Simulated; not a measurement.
# SiC (Cmc2_1): SCF with some post-processing from a Python script

Aim: an SCF with some post-processing, for SiC (Cmc2_1), run from a script.

Program: an electronic-structure code through its Python package. Level of theory: DFT PBE, plane waves, PAW. These are calculated values, not measurements.

## 1. Starting point

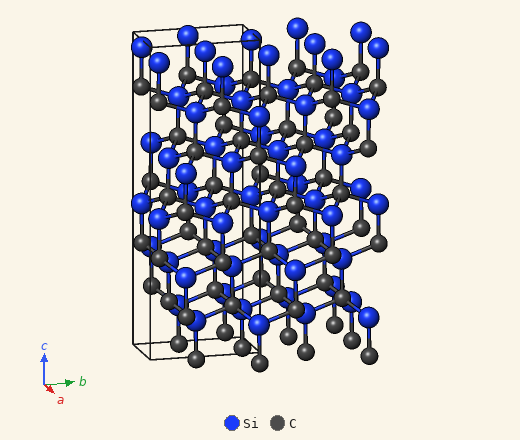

The starting structure, viewed slightly off an axis; silicon blue, carbon dark grey. 2×2×1 cells are drawn. The cell is the conventional one. Atoms on cell faces are repeated.

No structure file is read: the coordinates are typed or built in the script.

## 2. The code

survey_sic.py

```python
"""Electronic structure of SiC, looked at from several sides."""

from pathlib import Path
import sys

import dft as az
import numpy as np
from pymatgen.core import Structure
from pymatgen.symmetry.analyzer import SpacegroupAnalyzer

config = {
    "cutoff": 420,
    "mesh": (6, 6, 2),
    "filling": "Fermi-Dirac",
    "width_ev": 0.3,
    "mixing_beta": 0.5,
    "max_scf": 150,
}

lattice = az.Lattice.of(
    (1.5389, -2.6675, 0.0),
    (1.5389, 2.6675, 0.0),
    (0.0, 0.0, 15.1219),
)
sites = [
    ("Si", (0.1673, 0.8327, 0.858)),
    ("Si", (0.8327, 0.1673, 0.358)),
    ("Si", (0.5007, 0.4993, 0.5241)),
    ("Si", (0.4993, 0.5007, 0.0241)),
    ("Si", (0.8357, 0.1643, 0.69124)),
    ("Si", (0.1643, 0.8357, 0.19124)),
    ("C", (0.496, 0.504, 0.6503)),
    ("C", (0.504, 0.496, 0.1503)),
    ("C", (0.16, 0.84, 0.9817)),
    ("C", (0.84, 0.16, 0.4817)),
    ("C", (0.829, 0.171, 0.8168)),
    ("C", (0.171, 0.829, 0.3168)),
]
structure = az.Crystal(lattice=lattice)
for symbol, position in sites:
    structure = structure.atom(symbol, position)

calc = (
    structure.calculation()
    .functional(az.Functional.PBE)
    .pseudopotentials("paw")
    .basis(config["cutoff"], density_ratio=4)
    .accuracy("low")
    .kpoints(*config["mesh"], center="gamma")
    .occupations(config["filling"], width=config["width_ev"])
    .mixing("msr1", beta=config["mixing_beta"])
    .scf(max_iterations=config["max_scf"], algorithm="density_mixing")
    .compute(density_of_states={"energy_step": 0.05, "method": "smearing", "broadening_width": 0.15}, stress=True, density=True, potential=True, output_files={"volumetric_format": ["xsf", "npy"]})
    .band_densities([("v1", "v1"), ("c1", "c1")])
)
try:
    outcome = calc.run()
except az.NonConvergedError as error:
    sys.exit(f"no convergence: {error}")
except az.RefusalError as error:
    sys.exit(f"input refused: {error}")
report = outcome.report

for key in ("converged", "n_iterations", "n_electrons", "n_kpoints", "n_pw", "n_symmetry_ops", "free_energy_ev", "fermi_energy_ev"):
    print(f"{key:18s} {report[key]}")

dos = outcome.density_of_states()
energy = np.asarray(dos.energies_ev) - dos.fermi_ev
states, count = np.asarray(dos.spin_summed_g_bin_mean_per_ev), np.asarray(dos.spin_summed_integrated)
g_fermi = float(np.interp(0.0, energy, states))
print(f"g(E_F) = {g_fermi:.3f} states/eV per cell")
for low, high in ((-10, -6), (-6, -3), (-3, 0), (0, 3)):
    print(f"states between {low} and {high} eV: {np.interp(high, energy, count) - np.interp(low, energy, count):.3f}")

# principal values and the von Mises stress of the deviator
principal = np.linalg.eigvalsh(np.array(report["stress_gpa"]))
mises = np.sqrt(0.5 * sum((principal[i] - principal[i - 1]) ** 2 for i in range(3)))
print("principal stresses (GPa, compression positive):", np.round(principal, 3))
print(f"mean {principal.mean():.3f} GPa, von Mises {mises:.3f} GPa, PV = {principal.mean() * report['setup']['cell_volume_ang3'] / 160.21766:.4f} eV")

final = Structure(outcome.lattice.cell_ang, [s.symbol for s in outcome.lattice.sites], [s.position_frac for s in outcome.lattice.sites])
analyser = SpacegroupAnalyzer(final, symprec=0.01)
standard = analyser.get_conventional_standard_structure()
print(analyser.get_crystal_system(), analyser.get_space_group_symbol(), len(standard), "atoms in the conventional cell")
print("a b c (A):", [round(x, 4) for x in standard.lattice.abc], " angles:", [round(x, 2) for x in standard.lattice.angles])
print(f"mass density {float(final.density):.3f} g/cm^3")

folder = Path(outcome.write_results("volumes"))
print(sorted(path.name for path in folder.iterdir()))
head = (folder / "rho.xsf").read_text().split("BEGIN_BLOCK")[0]
print(head)

# how spread out the top filled and lowest empty bands are
for name, window in zip(("top filled band", "lowest empty band"), outcome.band_densities().windows):
    field = window.outcome.density.channels[0].density_e_per_ang3
    ratio = field.mean() ** 2 / np.mean(field ** 2)
    print(f"{name}: band {window.window.first}, participation ratio {ratio:.3f} of the cell")
```

## 3. Running it

On the command line:

```
> python survey_sic.py
```

The log of the run:

```text
converged          True
n_iterations       8
n_electrons        48.0
n_kpoints          26
n_pw               2415
n_symmetry_ops     4
free_energy_ev     -5322.860365328561
fermi_energy_ev    10.640077154141178
g(E_F) = 0.000 states/eV per cell
states between -10 and -6 eV: 10.921
states between -6 and -3 eV: 16.630
states between -3 and 0 eV: 8.449
states between 0 and 3 eV: 3.363
principal stresses (GPa, compression positive): [1.74  2.82  5.624]
mean 3.395 GPa, von Mises 3.472 GPa, PV = 2.6305 eV
orthorhombic Cmc2_1 24 atoms in the conventional cell
a b c (A): [3.0778, 5.335, 15.1219]  angles: [90.0, 90.0, 90.0]
mass density 3.218 g/cm^3
['band_densities.tsv', 'bands_c1_c1.rho.npy', 'bands_c1_c1.rho.xsf', 'bands_c1_c1.rho_filtered.npy', 'bands_c1_c1.rho_filtered.xsf', 'bands_c1_c1.rho_soft.npy', 'bands_c1_c1.rho_soft.xsf', 'bands_v1_v1.rho.npy', 'bands_v1_v1.rho.xsf', 'bands_v1_v1.rho_filtered.npy', 'bands_v1_v1.rho_filtered.xsf', 'bands_v1_v1.rho_soft.npy', 'bands_v1_v1.rho_soft.xsf', 'dos.tsv', 'fields.json', 'rho.npy', 'rho.xsf', 'rho_z.tsv', 'v_es.npy', 'v_es.xsf', 'v_tot.npy', 'v_tot.xsf', 'v_z.tsv']
CRYSTAL
PRIMVEC
    1.538900   -2.667500    0.000000
    1.538900    2.667500    0.000000
    0.000000    0.000000   15.121900
PRIMCOORD
   12    1
   14    1.538900    1.774955   12.974590
   14    1.538900   -1.774955    5.413640
   14    1.538900   -0.003734    7.925388
   14    1.538900    0.003734    0.364438
   14    1.538900   -1.790960   10.452862
   14    1.538900    1.790960    2.891912
    6    1.538900    0.021340    9.833772
    6    1.538900   -0.021340    2.272822
    6    1.538900    1.813900   14.845169
    6    1.538900   -1.813900    7.284219
    6    1.538900   -1.755215   12.351568
    6    1.538900    1.755215    4.790618

top filled band: band 24, participation ratio 0.373 of the cell
lowest empty band: band 25, participation ratio 0.779 of the cell
```

Wall time 4.6 s (1 thread of AMD EPYC 9R45 (Zen 5), shared host); peak memory 0.51 GiB.

## 4. The run's own record

From the engine's report, whether the script printed it or not:

```tsv
item	value
SCF cycles in all	8
k-points solved	26
plane waves	2415
bands	39
valence electrons	48
free energy (eV)	-5322.86037
Fermi level (eV)	10.640
lowest empty less highest filled level on the mesh, by band count (eV)	1.878
pressure (GPa; positive when compressed)	3.39
```

## 5. Density of states

From dos.tsv among the run's results, states per cell in windows of 2 eV from the Fermi level (on a coarse mesh the curve is spiky, and it ends where the bands solved end):

```tsv
from	to	states
-10	-8	5.63
-8	-6	5.29
-6	-4	10.32
-4	-2	12.41
-2	0	2.35
0	2	1.19
2	4	6.03
4	6	9.06
6	8	12.20
```

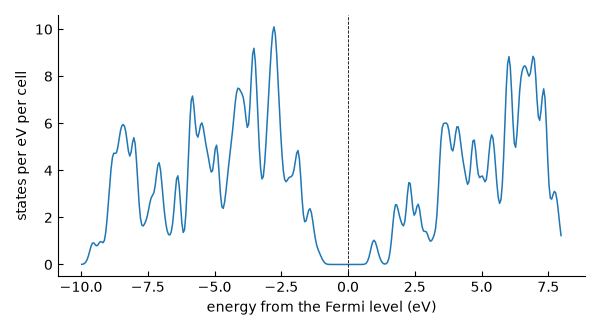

Density of states.

## 6. Fields in real space

Axes a, b and c in the maps are those of this run's conventional cell (a, b, c = 3.078, 5.335, 15.122 Å).

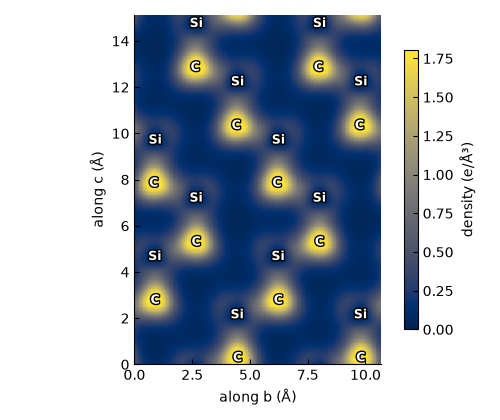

Density in a lattice plane of the grid's cell (edges 5.33 and 15.12 Å, at 0.000 of the third edge), which holds Si and C. Only atoms in the plane are labelled. It is the smooth density of the valence electrons, not physical close to the nuclei.

## 7. Summary of results

| quantity | value |
| --- | --- |
| free energy | -5322.8604 eV (-443.5717 eV/atom) |
| pressure | 3.39 GPa |

The pressure of 3.4 GPa means that the cell would grow if relaxed at this level. What to keep in mind:
- The zero of the levels is a convention of the potentials, so an absolute Fermi energy is no work function.
- In a crystal with a gap the Fermi level's place inside it depends on smearing and mesh.
- The crystal has a gap of about 1.88 eV on the mesh; density of states inside it is the tail of the broadening.
- The computed bands are complete only to about 6.6 eV above the Fermi level; beyond that the density of states is undercounted.
